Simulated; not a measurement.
**NiSiH3 (quartet): relaxing a cheap start**

Where does this start of NiSiH3 (quartet) end when it is relaxed?

Program: an electronic-structure code, Gaussian basis. Level of theory: UKS PBE0/def2-TZVP. These are calculated values, not measurements.

**1. The system as given**

5 atoms, charge 0, spin multiplicity 4.

Atoms are counted from 1 here; the program's logs count them from 0.

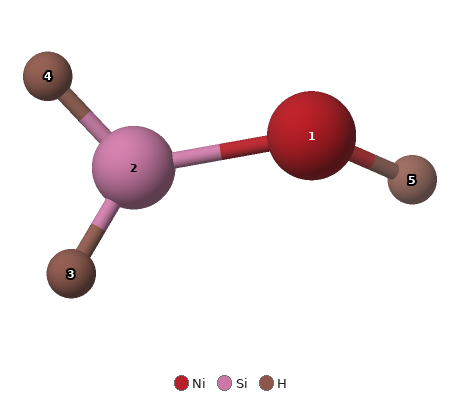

Start geometry, drawn with nickel red, silicon pink, hydrogen brown; atoms are numbered from 1 in the order of the file.

The start was built by rule and, where that kept it together, relaxed with GFN2-xTB. Sticks and bond lists go by distance. 

**2. The run**

Input file in.yaml:

```yaml
crystal:
  periodic: [false, false, false]
  atoms:
    - {symbol: Ni, position_ang: [-0.349860, 0.430150, -0.503819]}
    - {symbol: Si, position_ang: [0.685256, -0.818881, 0.996959]}
    - {symbol: H, position_ang: [1.849241, -1.762230, 0.806656]}
    - {symbol: H, position_ang: [0.654876, -0.499444, 2.490869]}
    - {symbol: H, position_ang: [-1.225572, 0.031111, -1.739138]}
basis:
  gaussian: {orbitals: def2-TZVP}
magnetization: {spin_polarized: true, initial_magnetization: 3}
hamiltonian: {xc: pbe0}
relax: {f_tol: 0.004, max_steps: 80}
```

Launch:

```console
$ dft run in.yaml --threads 1 --pin off --events-out ev --progress --plain --max-ram 2176MiB
```

Log, cut to the lines that bear on the results:

```text
Functional definition: PBE0
  name "PBE0"
  cite "Adamo & Barone, J. Chem. Phys. 110, 6158 (1999) doi:10.1063/1.478522"
  cite "Perdew, Burke & Ernzerhof, Phys. Rev. Lett. 77, 3865 (1996) doi:10.1103/PhysRevLett.77.3865"
  parent pbe
[...]
885 factors; integrals over basis functions are off by at most 3.2e-4 eV
[...]
mean field -48957.84279580 eV, -1799.1675379280 hartree, gradient 8.4e-6 eV, S^2 3.763925; 6 other end points of the search recorded, 0 dependent functions left out
[...]
reference -48957.84282883 eV, -1799.1675391417 hartree; 24, 21 occupied and 76, 79 virtual orbitals, 885 factors
relax step   1: F+E_penalty+E_count = -48957.84279580 eV  Δ(F+E_penalty+E_count) = +0.000e0 eV  max|allowed force component| = 1.319e0 eV/Å  Δτ_max = 0.0000 Å  (196 SCF iters, accepted)
[...]
relax step   4: F+E_penalty+E_count = -48957.98894928 eV  Δ(F+E_penalty+E_count) = -2.760e-3 eV  max|allowed force component| = 2.662e-2 eV/Å  Δτ_max = 0.0208 Å  (150 SCF iters, accepted)
[...]
relax step   7: F+E_penalty+E_count = -48957.99419006 eV  Δ(F+E_penalty+E_count) = -1.442e-3 eV  max|allowed force component| = 8.924e-3 eV/Å  Δτ_max = 0.0305 Å  (96 SCF iters, accepted)
[...]
relax step  10: F+E_penalty+E_count = -48957.99468450 eV  Δ(F+E_penalty+E_count) = -2.342e-4 eV  max|allowed force component| = 2.108e-3 eV/Å  Δτ_max = 0.0125 Å  (89 SCF iters, accepted)
[...]
relax step  13: F+E_penalty+E_count = -48957.99474032 eV  Δ(F+E_penalty+E_count) = -5.712e-6 eV  max|allowed force component| = 5.274e-3 eV/Å  Δτ_max = 0.0053 Å  (91 SCF iters, accepted)
[...]
relax step  14: F+E_penalty+E_count = -48957.99474260 eV  Δ(F+E_penalty+E_count) = -2.271e-6 eV  max|allowed force component| = 1.363e-3 eV/Å  Δτ_max = 0.0030 Å  (95 SCF iters, accepted)
885 factors; integrals over basis functions are off by at most 3.2e-4 eV
[...]
mean field -48957.99474260 eV, -1799.1731218697 hartree, gradient 3.1e-6 eV, S^2 3.763914; 7 other end points of the search recorded, 0 dependent functions left out
[...]
reference -48957.99477574 eV, -1799.1731230878 hartree; 24, 21 occupied and 76, 79 virtual orbitals, 885 factors
Total energy: -48957.99477574 eV, -1799.1731230878 hartree
Atom 0 at    -0.153494     0.381868    -0.690618 Å, force    -0.001305    -0.000217    -0.000921 eV/Å
Atom 1 at     0.621083    -0.988099     1.021953 Å, force    -0.000845     0.000265    -0.001067 eV/Å
Atom 2 at     1.952717    -1.652452     0.861820 Å, force     0.000259    -0.000023     0.000594 eV/Å
Atom 3 at     0.565014    -0.478628     2.428201 Å, force     0.000528    -0.000191     0.000348 eV/Å
Atom 4 at    -1.371378     0.118017    -1.569830 Å, force     0.001363     0.000165     0.001046 eV/Å
Dipole moment:     0.129735     0.322572    -0.127295 e Å
```

Wall time 3.4 min (1 thread of Arm Neoverse V1, shared host); peak memory 0.27 GiB.

Step by step:

```
step  energy from step 1 (eV)  largest force component (eV/Å)
   1                   0.0000                          1.3187
   2                  -0.1133                          0.4743
   3                  -0.1434                          0.1185
   4                  -0.1462                          0.0266
   5                  -0.1495                          0.0537
   6                  -0.1500                          0.1046
   7                  -0.1514                          0.0089
   8                  -0.1515                          0.0368
   9                  -0.1517                          0.0265
  10                  -0.1519                          0.0021
  11                  -0.1519                          0.0062
  12                  -0.1519                          0.0071
  13                  -0.1519                          0.0053
  14                  -0.1519                          0.0014
```

The force was under the threshold of 0.004 eV/Å already at step 10, but the program went on to step 14.

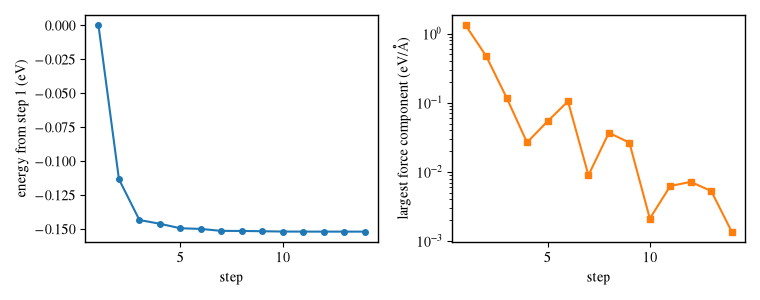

Energy and force, step by step.

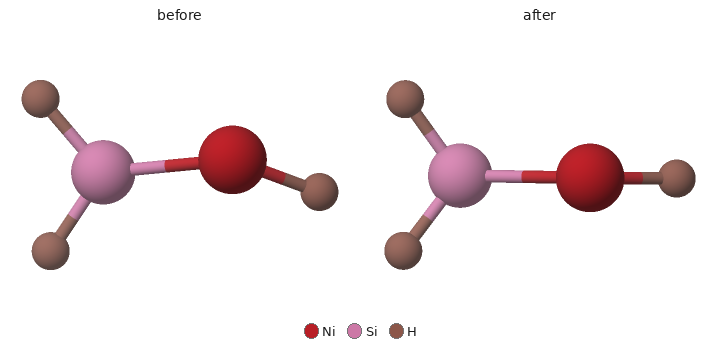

Before and after, at one scale.

Close pairs (by a distance rule), those that changed most:

```
   bond  before (Å)  after (Å)  change (Å)
Ni1–Si2       2.210      2.326      +0.116
 Ni1–H5       1.566      1.525      -0.041
 Si2–H4       1.528      1.497      -0.031
 Si2–H3       1.510      1.497      -0.014
```

Mulliken charges at the end point, from the report:

```csv
atom,value (e)
Ni1,0.25
Si2,-0.12
H3,0.00
H4,0.00
H5,-0.11
```

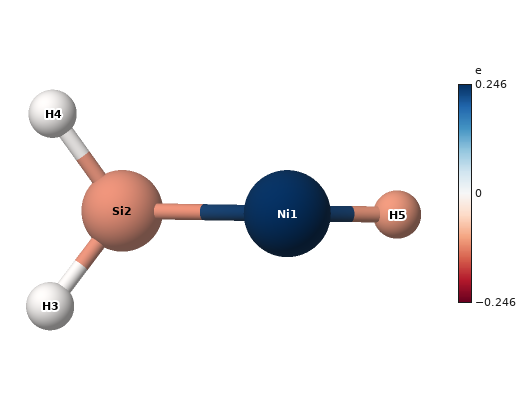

Mulliken charges at the end point, from the report, as colours on the atoms.

At the end: Bond lengths: Ni1–Si2 2.326 Å, Ni1–H5 1.525 Å, Si2–H3 1.497 Å, Si2–H4 1.497 Å. Angles: Si2–Ni1–H5 126.1°, Ni1–Si2–H3 118.6°, Ni1–Si2–H4 118.6°, H3–Si2–H4 106.6°.

**3. Summary of results**

```
                  quantity           value
                     steps              14
             energy gained        0.152 eV
shift from the start (rms)         0.202 Å
              total energy  -48957.9948 eV
             dipole moment          1.78 D
                      ⟨S²⟩           3.764
```

**Reading.** The bonds of the start are those of the end. Ni1–Si2 went from 2.210 to 2.326 Å. No vibrations were run, so this is a stationary point, not a proven minimum, and this spin need not be the ground state's.
